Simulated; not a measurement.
# Cost against accuracy in the optics of Cr2SBr2O (model structure)

Aim: to see which settings the spectrum of Cr2SBr2O (model structure) depends on, and what each costs. The structure is a model built here, which may or may not match a known phase. It was built so: 1 of the 2 O atoms of the cell replaced by S in the Pmmn structure of CrBrO.

Method: DFT, PBE, plane-wave PAW, default files, scalar-relativistic, independent-particle optical response without local fields.

In doubt: warnings of the run leave room for a lower electronic state (step 4), so energies may not be the lowest and differences between runs may mislead.

### 1. The structure

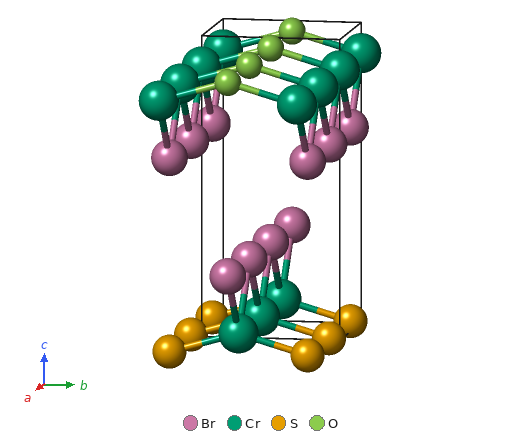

The cell as given, slightly off an axis (bromine pink, chromium teal, sulfur orange, oxygen green). 3×1×1 cells are drawn. Some periodic images of atoms are drawn too.

As a file:

```cif
data_structure
_symmetry_space_group_name_H-M 'P 1'
_symmetry_Int_Tables_number 1
_cell_length_a 3.4065
_cell_length_b 4.0716
_cell_length_c 8.8114
_cell_angle_alpha 90.000
_cell_angle_beta 90.000
_cell_angle_gamma 90.000
_cell_volume 122.21
loop_
_atom_site_label
_atom_site_type_symbol
_atom_site_fract_x
_atom_site_fract_y
_atom_site_fract_z
_atom_site_occupancy
Br1 Br 0.50000 0.00000 0.68000 1
Br2 Br 0.00000 0.50000 0.32000 1
Cr3 Cr 0.00000 0.00000 0.89800 1
Cr4 Cr 0.50000 0.50000 0.10200 1
S5 S 0.50000 0.00000 0.03500 1
O6 O 0.00000 0.50000 0.96500 1
```

### 2. Relaxation

The structure was built or cut out here, so it is relaxed before any spectrum is computed.

This step: DFT, PBE, plane-wave PAW, default files, scalar-relativistic, relaxation.

input.yaml reads:

```yaml
crystal:
  lattice:
    - [3.406528, 0.0, 0.0]
    - [0.0, 4.071602, 0.0]
    - [0.0, 0.0, 8.81144]
  atoms:
    - { symbol: Br, position: [0.5, 0.0, 0.68] }
    - { symbol: Br, position: [0.0, 0.5, 0.32] }
    - { symbol: Cr, position: [0.0, 0.0, 0.898], spin: 3.0 }
    - { symbol: Cr, position: [0.5, 0.5, 0.102], spin: 3.0 }
    - { symbol: S, position: [0.5, 0.0, 0.035] }
    - { symbol: O, position: [0.0, 0.5, 0.965] }
magnetization:
  spin_polarized: true
kpoints:
  mp_grid: { grid: [7, 6, 3] }
scf:
  occupations: { method: fermi_dirac, width: 0.05 }
hamiltonian:
  xc: pbe
  pseudopotentials: { kind: paw }
output:
  forces: true
  stress: true
relax:
  f_tol: 0.02
  max_steps: 50
  cell: {}
```

Run with:

```console
$ dft run input.yaml --threads 2 --pin off --max-ram 5120MiB --backend cpu --events-out ev --progress --plain --runs-dir out
```

Numbers of over 12 decimals in the logs are rounded to 6 here.

What it wrote:

```text
Engine: dft, aarch64-unknown-linux-gnu
Pseudopotentials: kind: paw
Pseudopotential: Br, paw, valence charge 7, recommended cutoff 420 eV (normal), Br.paw
Pseudopotential: Cr, paw, valence charge 14, recommended cutoff 420 eV (normal), Cr.paw
Pseudopotential: S, paw, valence charge 6, recommended cutoff 420 eV (normal), S.paw
[...]
- [-1.495102028637015e-17, 0, 9.092847]
  atoms:
    - { symbol: Br, position: [0.500000, 0, 0.691426] }
    - { symbol: Br, position: [3.182289664482819e-18, 0.5, 0.297837] }
    - { symbol: Cr, position: [6.237917709275452e-19, 0, 0.893656] }
    - { symbol: Cr, position: [0.500000, 0.5, 0.094906] }
    - { symbol: S, position: [0.500000, 0, 0.063973] }
    - { symbol: O, position: [9.76083754441753e-19, 0.5, 0.958202] }
[key lines of the parts left out:]
SCF converged after 16 iterations
Magnetization: 6.0000 μB (30.0000 up, 24.0000 down)
Free energy (F): -13794.368005 eV
Fermi energy:    4.944772 eV
P = ⅓ Tr σ = 0.0118 GPa (0.118 kbar)
```

Elapsed: 3.5 min, on 2 threads of Arm Neoverse V2, shared host; peak memory 0.63 GiB; 6.7 min of CPU time.

Step by step:

```
step  energy less that of the first step (eV)  largest force component (eV/Å)  pressure (GPa)  volume (Å³)
   1                                   0.0000                          4.0906           10.51       122.21
   2                                  -0.9643                          1.3262            3.42       129.37
   3                                  -1.1077                          0.4368            0.56       134.38
   4                                  -1.1225                          0.1658           -0.41       136.21
   5                                  -1.1265                          0.1313           -0.08       135.07
   6                                  -1.1283                          0.0203            0.06       134.56
   7                                  -1.1284                          0.0073           -0.01       134.44
  8*                                  -1.1519                          0.0084            0.27       134.44
   9                                  -1.1525                          0.0123            0.05       135.87
  10                                  -1.1521                          0.0055           -0.01       136.99
  11                                  -1.1518                          0.0039            0.00       137.59
  12                                  -1.1512                          0.0018            0.01       138.27
 13*                                  -1.1547                          0.0014            0.01       138.27
```

Relaxation steps marked * repeat the geometry before them on a plane-wave basis chosen anew for their cell, so energy and pressure can jump there.

The run keeps the 4 symmetry operations that it works with, so distortions that break them were not tested.

```csv
"conventional cell, symmetrised",before,after,change
a (Å),3.407,3.402,-0.1 %
b (Å),4.072,4.470,+9.8 %
c (Å),8.811,9.093,+3.2 %
volume (Å³/atom),20.37,23.05,+13.1 %
```

The atoms that moved most (Å, as changes of fractional coordinates times the final cell):

| atom | dx | dy | dz | length |
| --- | --- | --- | --- | --- |
| S5 | 0.000 | 0.000 | 0.263 | 0.263 |
| Br2 | 0.000 | 0.000 | -0.202 | 0.202 |
| Br1 | 0.000 | 0.000 | 0.104 | 0.104 |
| Cr4 | 0.000 | 0.000 | -0.065 | 0.065 |
| O6 | 0.000 | 0.000 | -0.062 | 0.062 |
| Cr3 | 0.000 | 0.000 | -0.040 | 0.040 |

The relaxation ends with a largest force component of 0.0014 eV/Å and a pressure of 0.01 GPa.

### 3. Spectrum

The spectrum is a sum over vertical transitions between filled and empty bands at the fixed density, so many empty bands are needed.

This step: DFT, PBE, plane-wave PAW, default files, scalar-relativistic, independent-particle optical response without local fields.

input.yaml reads:

```yaml
crystal:
  lattice:
    - [3.4018604379, 0.0, 0.0]
    - [0.0, 4.4700611583, 0.0]
    - [0.0, 0.0, 9.0928469109]
  atoms:
    - { symbol: Br, position: [0.5, 0.0, 0.6914260444] }
    - { symbol: Br, position: [0.0, 0.5, 0.297837204] }
    - { symbol: Cr, position: [0.0, 0.0, 0.8936556533], spin: 3.0 }
    - { symbol: Cr, position: [0.5, 0.5, 0.0949057232], spin: 3.0 }
    - { symbol: S, position: [0.5, 0.0, 0.0639732306] }
    - { symbol: O, position: [0.0, 0.5, 0.9582021446] }
magnetization:
  spin_polarized: true
kpoints:
  mp_grid: { grid: [7, 5, 3] }
scf:
  occupations: { method: gaussian, width: 0.02 }
hamiltonian:
  xc: pbe
  pseudopotentials: { kind: paw }
output:
  optics:
    e_range: [0, 30]
    de: 0.05
    sigma: 0.15
    nscf_kmesh: { grid: [7, 6, 3] }
    bands: auto
```

What it wrote:

```text
[...]
Crystal: 6 atoms, lattice volume = 138.271 Å³
Basis set: ecut = 420 eV, 2699 PW (Γ)
Bands: 36, of which v1, the nominal top of the filled ones, is band 27 counted from 1 (26 counted from 0)
[...]
k-points: 24 of 105 (time reversal used)
[...]
SCF 1 converged in 27 iterations: F = -13794.363523 eV  dr2 = 6.07e-13
[...]
SCF converged after 27 iterations
Magnetization: 6.0000 μB (30.0000 up, 24.0000 down)
[...]
Free energy (F): -13794.363523 eV
[...]
Fermi energy:    4.958060 eV
[...]
(head of the table of spectra)
# eps_inf(xx yy zz) = 8.133615 13.866165 6.244339
# eps_inf_bands = all
# eps_inf_summed_bands(xx yy zz) = 8.116415 13.848850 6.226897
# eps_inf_completed(xx yy zz) = 8.133615 13.866165 6.244339
# k_sum = mesh_cells
# eps2_relative_error = 0.0005
# eps_inf_relative_error = 0.0037
# f_sum_n_eff(xx yy zz) = 38.401985 38.404217 38.395072 of n_electrons = 54.000000
# f_sum_n_eff_momentum_only(xx yy zz) = 33.714950 33.899749 33.681199
# n_bands = 137
# n_bands_set_by = photon_energy
# valid_up_to_ev = 42.399771
# evaluated_top_ev = 119.450000
# all_electron_strengths = true
# band_completion = completed
# lanczos_steps = 5
# wanted_up_to_ev = 31.277644
# change_inside_cells = 0.0002 (estimated)
```

Wall time 13 min (2 threads); peak memory 2.7 GiB; 21 min of CPU time.

Read-outs, printed or worked out from the files:

| Quantity | Value |
| --- | --- |
| magnetization | 6.000 μB |
| absolute magnetization | 6.446 μB |
| site moments | 0.02246, -0.009896, 2.720, 2.437, -0.06552, -0.04742 μB |
| electronic dielectric constant ε∞, mean over x, y and z (by symmetry where fewer were run) | 9.415 |
| absorption onset, first axis (α over 10⁴ cm⁻¹, or the direct gap if that lies higher) | 0.8629 eV |
| main peak of Im epsilon, first axis | 4.012 eV |
| centre of weight of the strongest loss peak in the window | 19.66 eV |
| photocurrent from vertical transitions in a film 500 nm thick on a perfect mirror (two passes), AM1.5G, no front reflection, all carriers collected | 66.46 mA/cm² |
| least direct gap on the mesh | 0.4586 eV |
| bands summed | 137 |
| spectra valid up to | 42.40 eV |
| program's estimate of the k-sum error in Im epsilon | 0.05 % |
| electrons in the f-sum | 38.40 |

The Im ε has structure finer than the step of the table below, so its rows give means over 2 eV, whole bins alone (the curve runs from 0 to 30 eV). Peaks (eV: height): E ∥ x 2.5: 6.95, 4.0: 8.57, 10.6: 4.65; E ∥ y 0.7: 12.4, 1.2: 10.4, 3.4: 6.48, 11.9: 3.40; E ∥ z 2.8: 4.67, 4.0: 7.25, 4.8: 6.37, 6.6: 3.82, 10.3: 4.40.

The Im ε by photon energy; means over each step:

| photon energy (eV) | E ∥ x | E ∥ y | E ∥ z |
| --- | --- | --- | --- |
| 2 | 4.12 | 5.18 | 1.88 |
| 4 | 6.73 | 4.84 | 5.36 |
| 6 | 3.73 | 2.23 | 3.84 |
| 8 | 2.15 | 2.20 | 2.40 |
| 10 | 3.58 | 2.98 | 3.57 |
| 12 | 2.90 | 3.10 | 2.99 |
| 14 | 1.72 | 2.06 | 1.88 |
| 16 | 0.990 | 1.28 | 1.02 |
| 18 | 0.602 | 0.793 | 0.647 |
| 20 | 0.417 | 0.488 | 0.402 |
| 22 | 0.291 | 0.348 | 0.323 |
| 24 | 0.246 | 0.272 | 0.256 |
| 26 | 0.212 | 0.224 | 0.212 |
| 28 | 0.182 | 0.174 | 0.164 |

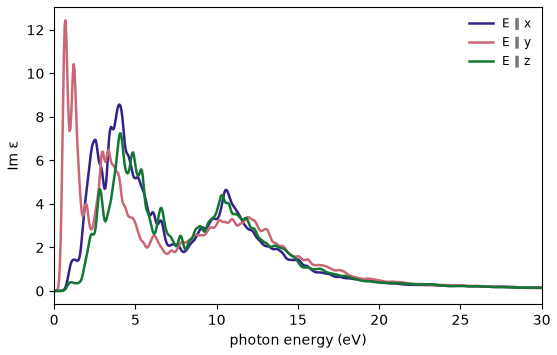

Im ε against photon energy.

### 4. Antiferromagnetic start

Edit input.yaml of step 3 so:

```diff
@@ -9,3 +9,3 @@
     - { symbol: Cr, position: [0.0, 0.0, 0.8936556533], spin: 3.0 }
-    - { symbol: Cr, position: [0.5, 0.5, 0.0949057232], spin: 3.0 }
+    - { symbol: Cr, position: [0.5, 0.5, 0.0949057232], spin: -3.0 }
     - { symbol: S, position: [0.5, 0.0, 0.0639732306] }
```

What it wrote:

```text
[...]
Crystal: 6 atoms, lattice volume = 138.271 Å³
Basis set: ecut = 420 eV, 2699 PW (Γ)
Bands: 36, of which v1, the nominal top of the filled ones, is band 27 counted from 1 (26 counted from 0)
[...]
k-points: 24 of 105 (time reversal used)
[...]
SCF 1 converged in 22 iterations: F = -13794.291241 eV  dr2 = 6.33e-12
[...]
SCF converged after 22 iterations
Magnetization: 0.0000 μB (27.0000 up, 27.0000 down)
[...]
Free energy (F): -13794.291241 eV
[...]
Fermi energy:    4.917842 eV
[...]
(head of the table of spectra)
# eps_inf(xx yy zz) = 8.371687 11.388017 6.240356
# eps_inf_bands = all
# eps_inf_summed_bands(xx yy zz) = 8.354540 11.370794 6.222940
# eps_inf_completed(xx yy zz) = 8.371687 11.388017 6.240356
# k_sum = mesh_cells
# eps2_relative_error = 0.0004
# eps_inf_relative_error = 0.0037
# f_sum_n_eff(xx yy zz) = 38.416582 38.431376 38.400646 of n_electrons = 54.000000
# f_sum_n_eff_momentum_only(xx yy zz) = 33.727624 33.927037 33.698830
# n_bands = 137
# n_bands_set_by = photon_energy
# valid_up_to_ev = 42.573335
# evaluated_top_ev = 119.700000
# all_electron_strengths = true
# band_completion = completed
# lanczos_steps = 5
# wanted_up_to_ev = 31.277644
# change_inside_cells = 0.0002 (estimated)
```

It took 12 min on 2 threads; peak memory 2.6 GiB.

Read-outs, printed or worked out from the files:

```
absolute magnetization                                                                                                                              : 6.267 μB
site moments                                                                                                                                        : 1.90e-5, 0.003631, 2.590, -2.402, -0.02569, -0.05010 μB
electronic dielectric constant ε∞, mean over x, y and z (by symmetry where fewer were run)                                                          : 8.667
absorption onset, first axis (α over 10⁴ cm⁻¹, or the direct gap if that lies higher)                                                               : 0.8973 eV
main peak of Im epsilon, first axis                                                                                                                 : 3.590 eV
photocurrent from vertical transitions in a film 500 nm thick on a perfect mirror (two passes), AM1.5G, no front reflection, all carriers collected : 62.59 mA/cm²
least direct gap on the mesh                                                                                                                        : 0.5852 eV
spectra valid up to                                                                                                                                 : 42.57 eV
program's estimate of the k-sum error in Im epsilon                                                                                                 : 0.04 %
electrons in the f-sum                                                                                                                              : 38.42
```

The Im ε, E ∥ x has structure finer than the step of the table below, so its rows give means over 2 eV, whole bins alone (the curve runs from 0 to 30 eV). Peaks (eV: height): base run 2.5: 6.95, 4.0: 8.57, 10.6: 4.65; antiferromagnetic start 1.8: 5.49, 3.6: 9.58, 10.4: 4.42.

The runs together, line E ∥ x. Im ε, E ∥ x against photon energy; means over each step:

| photon energy (eV) | base run | antiferromagnetic start |
| --- | --- | --- |
| 2 | 4.12 | 3.78 |
| 4 | 6.73 | 7.27 |
| 6 | 3.73 | 3.76 |
| 8 | 2.15 | 2.15 |
| 10 | 3.58 | 3.60 |
| 12 | 2.90 | 2.93 |
| 14 | 1.72 | 1.70 |
| 16 | 0.990 | 0.990 |
| 18 | 0.602 | 0.606 |
| 20 | 0.417 | 0.419 |
| 22 | 0.291 | 0.289 |
| 24 | 0.246 | 0.245 |
| 26 | 0.212 | 0.212 |
| 28 | 0.182 | 0.180 |

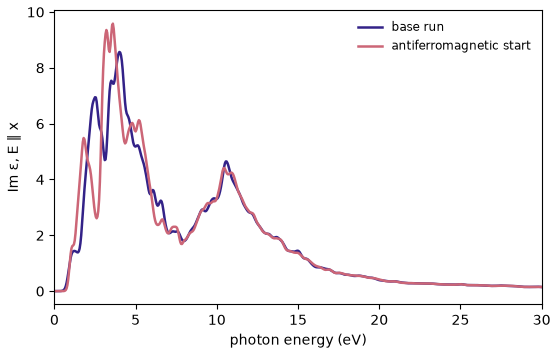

Im ε, E ∥ x against photon energy.

ε∞ goes from 9.41 to 8.67, the least direct gap goes from 0.459 to 0.585 eV, the onset goes from 0.863 to 0.897 eV and the main peak goes from 4.01 to 3.59 eV, at about the same cost.

[end of part 1 of 2]

[Logs are printed without paths, hosts, clocks, repeated set-up lines and the standing remarks that a program may print on its own settings, such as how far it seeks lower states.]

[Hosts, paths, dates, database ids (printed as entryN), source tags and the programs' standing remarks are cut or masked in the printed files.]
